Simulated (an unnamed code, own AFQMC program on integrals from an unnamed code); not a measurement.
# AlSiH₂ (doublet): AFQMC on the coupled-cluster ladder at distance Si1–Al2 = 2.226 Å, cc-pVDZ, part 2 of 2

unnamed code, Gaussian basis, and an in-house AFQMC program on its integrals; all values are calculated; cc-pVDZ, frozen cores.

**9. CCSDT(Q) on UHF**

in.yaml

```yaml
crystal:
  periodic: [false, false, false]
  atoms:
    - {symbol: Si, position_ang: [0.000000, 0.000000, 1.158966]}
    - {symbol: Al, position_ang: [0.000000, 0.000000, -1.067034]}
    - {symbol: H, position_ang: [0.000000, -1.380606, -1.865147]}
    - {symbol: H, position_ang: [0.000000, 1.380606, -1.865147]}
basis:
  gaussian: {orbitals: cc-pVDZ}
magnetization: {spin_polarized: true, initial_magnetization: 1}
correlation: {method: ccsdt_q, electrons: outside_noble_gas}
```

On the command line:

```console
$ dft run in.yaml --threads 1 --pin off --events-out ev --progress --plain --max-ram 1382MiB
```

The program printed:

```text
Functional definition: HF
  name "HF"
  cite "Fock, Z. Phys. 61, 126 (1930) doi:10.1007/BF01340294"
  parent pbe
  exchange = exact_x
  correlation = 0
867 factors; integrals over basis functions are off by at most 1.5e-7 eV
mean field evaluation 1: about -14473.1481 eV, gradient 7.3e0 eV
mean field evaluation 2: about -14473.1508 eV, gradient 7.3e0 eV
mean field evaluation 4: about -14474.0463 eV, gradient 7.0e-1 eV
mean field evaluation 8: about -14474.0605 eV, gradient 3.7e-3 eV
mean field evaluation 16: about -14474.2487 eV, gradient 1.9e-2 eV
mean field evaluation 32: about -14474.0605 eV, gradient 1.8e-4 eV
mean field evaluation 64: about -14473.5010 eV, gradient 1.5e-2 eV
mean field evaluation 96: about -14474.2486 eV, gradient 6.7e-2 eV
mean field evaluation 128: about -14473.5010 eV, gradient 1.4e-6 eV
mean field evaluation 160: about -14473.5476 eV, gradient 1.7e-1 eV
mean field evaluation 192: about -14473.5671 eV, gradient 9.9e-2 eV
mean field evaluation 224: about -14473.5564 eV, gradient 5.6e-1 eV
mean field evaluation 256: about -14473.5224 eV, gradient 5.0e-3 eV
mean field evaluation 288: about -14472.8833 eV, gradient 3.8e0 eV
mean field evaluation 320: about -14472.9658 eV, gradient 1.2e-3 eV
mean field evaluation 352: about -14474.2483 eV, gradient 9.7e-2 eV
mean field evaluation 384: about -14474.2487 eV, gradient 1.4e-3 eV
mean field evaluation 416: about -14474.0808 eV, gradient 1.4e0 eV
mean field evaluation 448: about -14471.9116 eV, gradient 2.1e0 eV
mean field evaluation 480: about -14473.4946 eV, gradient 6.8e-2 eV
mean field evaluation 512: about -14472.9658 eV, gradient 2.9e-4 eV
mean field evaluation 544: about -14474.0605 eV, gradient 4.1e-6 eV
mean field evaluation 576: about -14473.4852 eV, gradient 6.4e-1 eV
mean field evaluation 608: about -14469.4856 eV, gradient 1.7e-1 eV
mean field evaluation 640: about -14471.1519 eV, gradient 7.9e-3 eV
mean field evaluation 672: about -14474.0584 eV, gradient 2.3e-1 eV
mean field evaluation 704: about -14473.5224 eV, gradient 8.2e-4 eV
mean field evaluation 736: about -14472.9629 eV, gradient 1.4e-1 eV
mean field evaluation 768: about -14472.7899 eV, gradient 6.0e0 eV
mean field evaluation 800: about -14471.9370 eV, gradient 4.7e0 eV
mean field evaluation 832: about -14474.0596 eV, gradient 1.7e-1 eV
mean field evaluation 864: about -14473.5672 eV, gradient 1.1e-2 eV
mean field evaluation 896: about -14473.4946 eV, gradient 1.2e-1 eV
mean field evaluation 928: about -14471.1519 eV, gradient 8.6e-3 eV
mean field evaluation 960: about -14473.5235 eV, gradient 6.8e-2 eV
mean field evaluation 992: about -14473.4945 eV, gradient 8.3e-2 eV
mean field evaluation 1024: about -14472.9644 eV, gradient 1.9e-1 eV
mean field evaluation 1056: about -14471.6664 eV, gradient 6.9e0 eV
mean field evaluation 1088: about -14471.7271 eV, gradient 2.1e-3 eV
mean field evaluation 1120: about -14471.1519 eV, gradient 3.3e-3 eV
mean field evaluation 1152: about -14474.0604 eV, gradient 4.5e-2 eV
mean field evaluation 1184: about -14473.5672 eV, gradient 7.9e-4 eV
mean field evaluation 1216: about -14472.9658 eV, gradient 1.0e-2 eV
mean field evaluation 1248: about -14473.5204 eV, gradient 3.2e-1 eV
mean field evaluation 1280: about -14471.7271 eV, gradient 5.1e-4 eV
mean field evaluation 1312: about -14473.5672 eV, gradient 2.5e-6 eV
mean field -14474.24873736 eV, -531.9188300999 hartree, gradient 1.3e-6 eV, S^2 1.350460; 28 other end points of the search recorded, 0 dependent functions left out
determinant -14474.24873736 eV, -531.9188300999 hartree, with singles and doubles -14478.43125904 eV, -532.0725349365 hartree
determinant -14473.93670060 eV, -531.9073629606 hartree, with singles and doubles -14477.98967180 eV, -532.0563069047 hartree
determinant -14473.56724150 eV, -531.8937855889 hartree, with singles and doubles -14477.72505447 eV, -532.0465823972 hartree
determinant -14473.52238474 eV, -531.8921371332 hartree, with singles and doubles -14477.92211264 eV, -532.0538241513 hartree
determinant -14473.50097854 eV, -531.8913504700 hartree, with singles and doubles -14477.66451269 eV, -532.0443575280 hartree
determinant -14473.49483903 eV, -531.8911248473 hartree, with singles and doubles -14477.68948908 eV, -532.0452753932 hartree
determinant -14472.96576672 eV, -531.8716817984 hartree, with singles and doubles -14477.49380656 eV, -532.0380841934 hartree
determinant -14471.72709110 eV, -531.8261613090 hartree, with singles and doubles -14476.17251601 eV, -531.9895276614 hartree
determinant -14471.15194128 eV, -531.8050249429 hartree, with singles and doubles -14475.85050912 eV, -531.9776941265 hartree
determinant -14474.24873736 eV, -531.9188300999 hartree, with singles and doubles -14478.47976011 eV, -532.0743173180 hartree
determinant -14473.93670060 eV, -531.9073629606 hartree, with singles and doubles -14477.99635941 eV, -532.0565526701 hartree
determinant -14473.52238474 eV, -531.8921371332 hartree, with singles and doubles -14477.92281981 eV, -532.0538501396 hartree
determinant -14474.06051792 eV, -531.9119131630 hartree, with singles and doubles -14478.50045311 eV, -532.0750777716 hartree
10 core orbitals not correlated: weight in the atoms' cores, before any rotation towards them, 1.000 or more for the frozen orbitals, at most 0.000 for the correlated occupied ones
reference -14474.24873736 eV, -531.9188300999 hartree; 5, 4 occupied and 31, 32 virtual orbitals, 867 factors
second order -3.08331815 eV of doubles, -0.00000000 eV of singles
cycle   1  -3.78117645 eV  change   -7.0e-1 eV  update   8.4e-2
cycle   2  -4.20470648 eV  change   -4.2e-1 eV  update   4.5e-2
cycle   3  -4.26706703 eV  change   -6.2e-2 eV  update   2.7e-2
cycle   4  -4.31153728 eV  change   -4.4e-2 eV  update   2.1e-2
cycle   5  -4.33001004 eV  change   -1.8e-2 eV  update   1.4e-2
cycle   6  -4.34684226 eV  change   -1.7e-2 eV  update   1.1e-2
cycle   7  -4.36133767 eV  change   -1.4e-2 eV  update   7.8e-3
cycle   8  -4.37476737 eV  change   -1.3e-2 eV  update   5.6e-3
cycle   9  -4.37771771 eV  change   -3.0e-3 eV  update   3.9e-3
cycle  10  -4.37819253 eV  change   -4.7e-4 eV  update   3.2e-3
cycle  11  -4.38046591 eV  change   -2.3e-3 eV  update   3.0e-3
cycle  12  -4.38193767 eV  change   -1.5e-3 eV  update   2.9e-3
cycle  13  -4.38411059 eV  change   -2.2e-3 eV  update   2.9e-3
cycle  14  -4.38595345 eV  change   -1.8e-3 eV  update   2.7e-3
cycle  15  -4.38665409 eV  change   -7.0e-4 eV  update   2.5e-3
cycle  16  -4.38762525 eV  change   -9.7e-4 eV  update   2.2e-3
cycle  17  -4.39322381 eV  change   -5.6e-3 eV  update   1.8e-3
cycle  18  -4.39389373 eV  change   -6.7e-4 eV  update   1.8e-3
cycle  19  -4.39468564 eV  change   -7.9e-4 eV  update   9.9e-4
cycle  20  -4.39409890 eV  change    5.9e-4 eV  update   1.0e-3
cycle  21  -4.39388535 eV  change    2.1e-4 eV  update   6.1e-4
cycle  22  -4.39384478 eV  change    4.1e-5 eV  update   5.3e-4
cycle  23  -4.39423330 eV  change   -3.9e-4 eV  update   4.3e-4
cycle  24  -4.39524307 eV  change   -1.0e-3 eV  update   3.6e-4
cycle  25  -4.39559583 eV  change   -3.5e-4 eV  update   2.0e-4
cycle  26  -4.39590140 eV  change   -3.1e-4 eV  update   1.5e-4
cycle  27  -4.39617784 eV  change   -2.8e-4 eV  update   9.4e-5
cycle  28  -4.39630168 eV  change   -1.2e-4 eV  update   6.2e-5
cycle  29  -4.39637445 eV  change   -7.3e-5 eV  update   3.8e-5
cycle  30  -4.39641420 eV  change   -4.0e-5 eV  update   2.8e-5
cycle  31  -4.39642495 eV  change   -1.1e-5 eV  update   1.9e-5
cycle  32  -4.39641927 eV  change    5.7e-6 eV  update   1.2e-5
cycle  33  -4.39641482 eV  change    4.4e-6 eV  update   6.1e-6
cycle  34  -4.39641128 eV  change    3.5e-6 eV  update   3.5e-6
cycle  35  -4.39641054 eV  change    7.4e-7 eV  update   2.5e-6
cycle  36  -4.39641174 eV  change   -1.2e-6 eV  update   1.6e-6
cycle  37  -4.39641311 eV  change   -1.4e-6 eV  update   1.1e-6
cycle  38  -4.39641413 eV  change   -1.0e-6 eV  update   8.4e-7
cycle  39  -4.39641437 eV  change   -2.4e-7 eV  update   6.2e-7
cycle  40  -4.39641463 eV  change   -2.6e-7 eV  update   4.9e-7
cycle  41  -4.39641500 eV  change   -3.8e-7 eV  update   3.8e-7
cycle  42  -4.39641551 eV  change   -5.1e-7 eV  update   3.1e-7
cycle  43  -4.39641572 eV  change   -2.1e-7 eV  update   2.5e-7
cycle  44  -4.39641611 eV  change   -3.9e-7 eV  update   2.2e-7
cycle  45  -4.39641628 eV  change   -1.8e-7 eV  update   1.8e-7
perturbative correction -0.00808535 eV, -0.0002971312 hartree
Total energy: -14478.65323900 eV, -532.0806925496 hartree
```

Wall time 19 s (1 thread of Intel Xeon 6975P-C (Granite Rapids), shared host); peak memory 0.27 GiB.

From the report: ⟨S²⟩ of the determinant 1.350 (pure doublet: 0.75); correlation -4.4045 eV; T1 0.120; largest double amplitude 0.14. The determinant is far from a pure spin state, so its energy mixes those of several spin states (harmless only where they are near-degenerate, as at dissociation).

**10. Phaseless AFQMC, CISD trial on UHF**

It reads the integrals that the CCSD(T) run on this determinant wrote.

On the command line:

```console
$ afqmc ham --method phaseless --trial cisd --walkers 60 --populations 1 --least-time 40 --time-step 0.005 --steps-per-block 50 --equilibration-blocks 28 --max-blocks 300 --target-error 0.00036 --factor-cut 1e-05 --start spin_pure --seed 1542 --release-times 0.24,0.51,0.99,1.62,2.4 --release-step 0.03 --release-every 4 --taylor-order 6
```

The program printed:

```text
orbitals 36  electrons 5 4  factors 270 of 451
reference energy -531.91882808 Eh
CCSD correlation -0.15548731 Eh in 22 cycles, weight of the determinant in the CISD state 0.7519
energy of the start -532.049188 Eh
 block  time / (1/Eh)  mean weight  energy / Eh
     1     0.250  0.9998  -532.056317
     2     0.500  1.0017  -532.062235
     3     0.750  0.9992  -532.067290
     4     1.000  0.9992  -532.070368
     5     1.250  1.0012  -532.073734
     6     1.500  0.9996  -532.076710
     7     1.750  1.0001  -532.076577
     8     2.000  1.0004  -532.076250
     9     2.250  0.9992  -532.076006
    10     2.500  0.9999  -532.075960
    17     4.250  0.9998  -532.081991
    25     6.250  1.0008  -532.083402
    33     8.250  0.9995  -532.080488
    41    10.250  0.9980  -532.088723
    49    12.250  0.9995  -532.081088
    57    14.250  1.0006  -532.078468
    65    16.250  1.0010  -532.077569
    73    18.250  0.9989  -532.087268
    81    20.250  1.0008  -532.087744
    89    22.250  1.0018  -532.082926
    97    24.250  0.9978  -532.081284
   105    26.250  0.9981  -532.088085
   113    28.250  1.0002  -532.087533
   121    30.250  1.0015  -532.084952
   129    32.250  0.9996  -532.076284
   137    34.250  1.0028  -532.085941
   145    36.250  1.0014  -532.078310
   153    38.250  0.9994  -532.079152
   161    40.250  0.9995  -532.087547
   169    42.250  0.9975  -532.079365
   177    44.250  0.9982  -532.079442
   185    46.250  0.9997  -532.081193
   193    48.250  1.0004  -532.082050
   201    50.250  0.9992  -532.084050
   209    52.250  1.0018  -532.089225
   217    54.250  0.9997  -532.082702
   225    56.250  1.0004  -532.082970
   233    58.250  0.9985  -532.075547
   241    60.250  1.0010  -532.081045
   249    62.250  0.9995  -532.077087
   257    64.250  0.9992  -532.079935
   265    66.250  0.9981  -532.081729
   273    68.250  1.0014  -532.081967
   281    70.250  0.9993  -532.082622
   289    72.250  1.0025  -532.081866
   297    74.250  1.0014  -532.078553
   305    76.250  0.9989  -532.088601
   313    78.250  1.0005  -532.077711
   321    80.250  0.9998  -532.079424
blocks merged  error / Eh  count
     1  0.000222  300
     2  0.000274  150
     4  0.000344  75
     8  0.000428  37
    16  0.000473  18
    32  0.000453  9
released: time / (1/Eh)  energy / Eh  error  mean overlap
  0.24  -532.081641  0.000434  1.0075
  0.51  -532.081273  0.000386  1.0141
  0.99  -532.080869  0.000410  1.0100
  1.62  -532.080790  0.000518  1.0105
  2.40  -532.081240  0.000695  0.9942
energy -532.081426 +/- 0.000473 Eh
```

Hardware: 1 thread of Intel Xeon 6975P-C (Granite Rapids), shared host.

Energy -14478.6732 ± 0.0129 eV. Caveats: constraint bias not in the error.

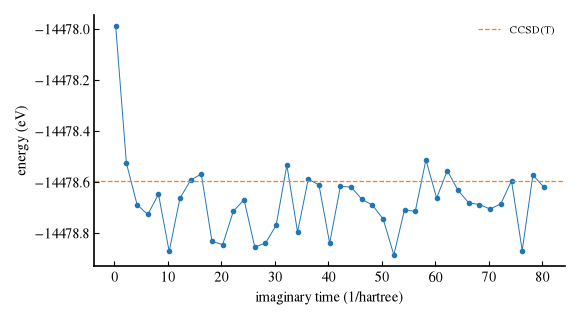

Block energies along the walk.

**11. AFQMC on the ladder**

On the UHF determinant, counted from CCSDT(Q) (a yardstick, not exact):

```csv
level,energy (eV),from CCSDT(Q) (kJ/mol),statistical error (kJ/mol)
HF,-14474.2487,+425.0,
MP2,-14477.3320,+127.5,
CCSD,-14478.4797,+16.7,
CCSD(T),-14478.5960,+5.5,
CCSDT(Q),-14478.6532,0.0,
"Phaseless AFQMC, CISD trial, step 0.005, 60 walkers",-14478.6732,-1.9,1.2
```

The functionals' totals stand on their own zeros and serve differences with other points: PBE -14495.670 eV; r2SCAN -14502.030 eV; PBE0 -14497.144 eV; B3LYP -14504.803 eV; wB97M-V -14502.450 eV; B2PLYP -14496.780 eV.

**12. Results**

This closing draws on all 2 parts.

| quantity | value |
| --- | --- |
| CCSD(T) on UHF from CCSDT(Q) | +5.5 kJ/mol |
| Phaseless AFQMC, CISD trial on UHF from CCSDT(Q) | -1.9 ± 1.2 kJ/mol |

In words: On UHF the phaseless walk with the CISD trial lies -1.9 kJ/mol from CCSDT(Q), within three error bars. Error bars are statistical and leave out the constraint, the time step and what remains of the start.
